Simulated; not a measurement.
## A series of single points on InSb

System: InSb (Pm, 2 atoms in the cell).
Method: DFT LDA, scalar-relativistic, plane waves, PAW, PAW set soft_1, no spin polarisation.

The 5 runs differ only in the geometry, by a shift of atoms along one path in a fixed cell. The shift s is measured from run 3: In1 moves along the Cartesian direction (0.00, 0.00, 1.00), and Sb2 with it in fixed proportion. The structure derives from a Materials Project entry.

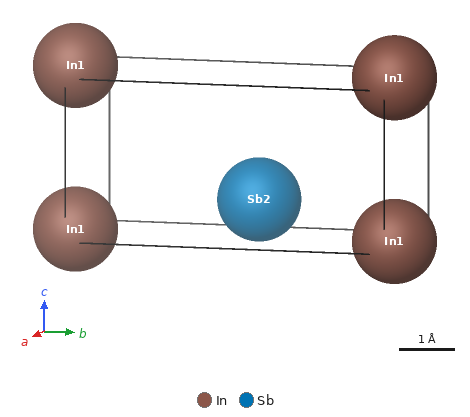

Figure 1. The structure of run 3 (spheres-only view of the cell of the calculation, seen slightly off an axis; atoms are numbered from 1 in the order of the input).

**Input of run 3**
```yaml
crystal:
  lattice:
    - [3.0066070042, 0.0, 0.0]
    - [0.0, 6.030502012, 0.0]
    - [0.0, 0.0, 3.0099435316]
  atoms:
    - { symbol: In, position: [-0.2328205845, 0.0, 0.050345627] }
    - { symbol: Sb, position: [0.2195465988, 0.5, 0.1952352472] }
basis:
  ecutwfc: 420
kpoints:
  mp_grid: { grid: [14, 8, 14] }
hamiltonian:
  xc: lda
  pseudopotentials: { kind: paw, paw: { folder: soft_1 } }
scf:
  occupations: { method: gaussian, width: 0.15 }
output:
  forces: true
  stress: true
  eigenvalues: true
```

Command:
```bash
dft run input.yaml --threads 2 --pin off --max-ram 4096MiB --backend cpu --events-out ev --progress --plain --runs-dir out
```

Lattice vectors (Å) and fractional positions of run 3:
```
   3.006607    0.000000    0.000000
   0.000000    6.030502    0.000000
   0.000000    0.000000    3.009944
In -0.232821  0.000000  0.050346
Sb  0.219547  0.500000  0.195235
```

Run 2 differs from it as follows:
```diff
-    - { symbol: In, position: [-0.2328205845, 0.0, 0.050345627] }
-    - { symbol: Sb, position: [0.2195465988, 0.5, 0.1952352472] }
+    - { symbol: In, position: [-0.2328205845, 0.0, -0.0271973559] }
+    - { symbol: Sb, position: [0.2195465988, 0.5, 0.2683572102] }
```

**Results, with one run withheld**

```tsv
run	shift s of In1 (Å)	free energy per atom, from the lowest run given (meV)	pressure (GPa)	force along the path (eV/Å)
1	−0.4667	47.37	−0.53	0.108
2	−0.2334	?	?	?
3	0.0000	0.00	−0.83	0.157
4	0.4666	1.43	−0.83	−0.167
5	0.9333	48.23	−0.52	−0.087
```

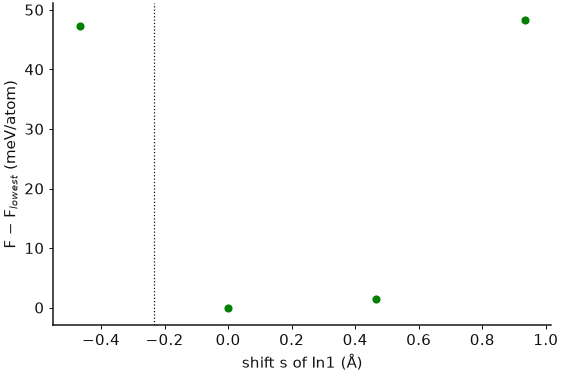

Figure 2. Free energy per atom of the runs given; the dotted line marks run 2.

Estimate the energy of run 2 from the others.

A quadratic polynomial in the coordinate, fitted to the 4 runs given, misses them by at most 0.51 meV per atom. With x = s − 0.2333, it reads F = −5.1687 + 0.85927 x + 108.1 x² (meV per atom). At run 2 it gives 17.98 meV per atom, and the run itself gives 24.38. The slope of the fit gives a force −dF/ds of 0.200 eV/Å along the path (summed over the atoms that move), and the printed forces give 0.237 eV/Å. The fit has its minimum at s = 0.2293 Å. So low a polynomial doesn't follow these energies more closely.

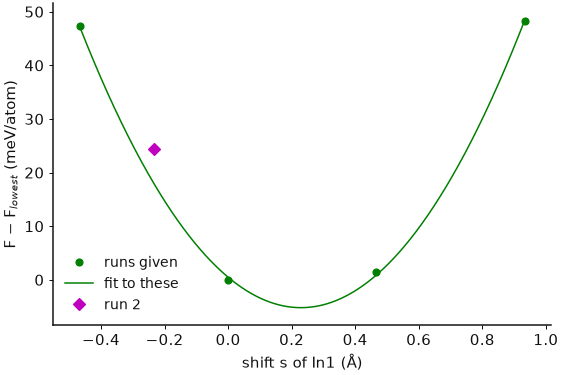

Figure 3. The fit and the withheld run.

**Output, shortened to warnings, some set-up lines, iterations and results (run 2)**
```
Warning: [file] the record states the generating functional pbe (its physics header spells it `PBE`), which answers neither for hamiltonian.xc's functional nor for the lda family's — results may be inconsistent (PPs are generated against a specific XC)
Warning: [file] the record states the generating functional pbe (its physics header spells it `PBE`), which answers neither for hamiltonian.xc's functional nor for the lda family's — results may be inconsistent (PPs are generated against a specific XC)
Basis set: ecut = 420 eV, 1065 PW (Γ)
Symmetry: 2 space group operations
k-points: 500 of 1568 (time reversal used)
Initial density: superposition of atomic densities (chi_scale 0.1, normalization cell, long waves kept (reshape's long-wave potential 0.04 eV rms))
[...]
SCF iter   1: F=—  HF=-11793.220084 eV  |F-HF|=—  |Δ(HF+E_count)|=         —  Δρ=2.33e-2  dr2=1.57e0  ethr=3.10e-3  ⟨swp⟩=5.8  Hψ=46321  notcnv=0
SCF iter   2: F=—  HF=-11793.007262 eV  |F-HF|=—  |Δ(HF+E_count)|=   2.13e-1  Δρ=1.38e-2  dr2=6.13e-1  ethr=3.10e-3  ⟨swp⟩=1.9  Hψ=14190  notcnv=0  defer=18
SCF iter   3: F=—  HF=-11792.888039 eV  |F-HF|=—  |Δ(HF+E_count)|=   1.19e-1  Δρ=2.26e-3  dr2=5.28e-3  ethr=2.19e-3  ⟨swp⟩=2.2  Hψ=11535  notcnv=0  defer=43
SCF iter   4: F=—  HF=-11792.888649 eV  |F-HF|=—  |Δ(HF+E_count)|=   6.10e-4  Δρ=1.20e-3  dr2=1.16e-3  ethr=1.89e-5  ⟨swp⟩=2.5  Hψ=17440  notcnv=0  defer=52
SCF iter   5: F=—  HF=-11792.888498 eV  |F-HF|=—  |Δ(HF+E_count)|=   1.52e-4  Δρ=2.70e-4  dr2=1.79e-4  ethr=4.13e-6  ⟨swp⟩=2.1  Hψ=10972  notcnv=0  defer=52
SCF iter   6: F=—  HF=-11792.888467 eV  |F-HF|=—  |Δ(HF+E_count)|=   3.02e-5  Δρ=4.98e-5  dr2=1.75e-6  ethr=6.40e-7  ⟨swp⟩=2.0  Hψ=10339  notcnv=0  defer=52
SCF iter   7: F=—  HF=-11792.888468 eV  |F-HF|=—  |Δ(HF+E_count)|=   9.97e-7  Δρ=1.30e-5  dr2=8.07e-8  ethr=3.57e-10  ⟨swp⟩=6.2  Hψ=52962  notcnv=0
SCF iter   8: F=-11792.888468 eV  HF=-11792.888468 eV  |F-HF|=7.66e-9  |Δ(HF+E_count)|=   9.46e-9  Δρ=4.26e-6  dr2=7.85e-9  ethr=2.88e-10  ⟨swp⟩=3.5  Hψ=37684  notcnv=0
SCF 1 converged in 8 iterations: F = -11792.888468 eV  dr2 = 7.85e-9
SCF converged after 8 iterations
Free energy (F): -11792.888468 eV
Harris-Foulkes:  -11792.888468 eV  (|F-HF|=7.66e-9)
Internal energy: -11792.874837 eV  (E = F + TS)
E sigma→0 (E₀):  -11792.881653 eV
Entropy (-TS):   -0.013631 eV (-6.816 meV/atom)
Fermi energy:    10.267240 eV
--- Per-component energies (eV) ---
  E_band       = -183.773003
  E_kinetic    = 381.894004
  E_local      = -2546.453555  (includes V_loc(G=0)·N_el)
  E_nonlocal   = 723.315917
  E_hartree    = 1036.532988
  E_xc         = -242.216947
  E_vxc        = -183.643468  (∫ρ·V_xc dr)
  E_paw        = -8460.489178  (= ΣΔE_a)
  E_vpaw       = -631.954565  (= ΣTr[D̂ρ^β])
  E_aug_tail   = 0.000193  (compensation charges beyond the density's cutoff)
  E_ewald      = -2686.301605
  E_core_change = 0.843345  (= ΣΔE_core)
  E_smearing   = -0.013631  (= −TS)
  E_closure    = -0.000000  (closes the sum)
  Σ components = -11792.888468   (vs F -11792.888468, Δ=0.00e0)
--- Forces (eV/Å), atoms counted from 1 ---
  atom   1  In     0.04220256     0.00000000     0.12178818
  atom   2  Sb    -0.04220082     0.00000000    -0.12178380
  max |Σ_I F_I| component: 4.38e-6 eV/Å
--- Stress (GPa, compression-positive) ---
        1.112763       0.000000       0.112107
        0.000000      -3.549807       0.000000
        0.112107       0.000000       0.259200
  P = ⅓ Tr σ = -0.7259 GPa (-7.259 kbar)
```

The program warns: the PAW datasets were made with another functional.

Cost: 5 timed runs behind this (LDA single point; inputs of 2 atoms) needed 44 to 53 s of wall time each (median 50 s), on 2 threads of Arm Neoverse N1. The hosts were shared with other jobs. The program was a development build.
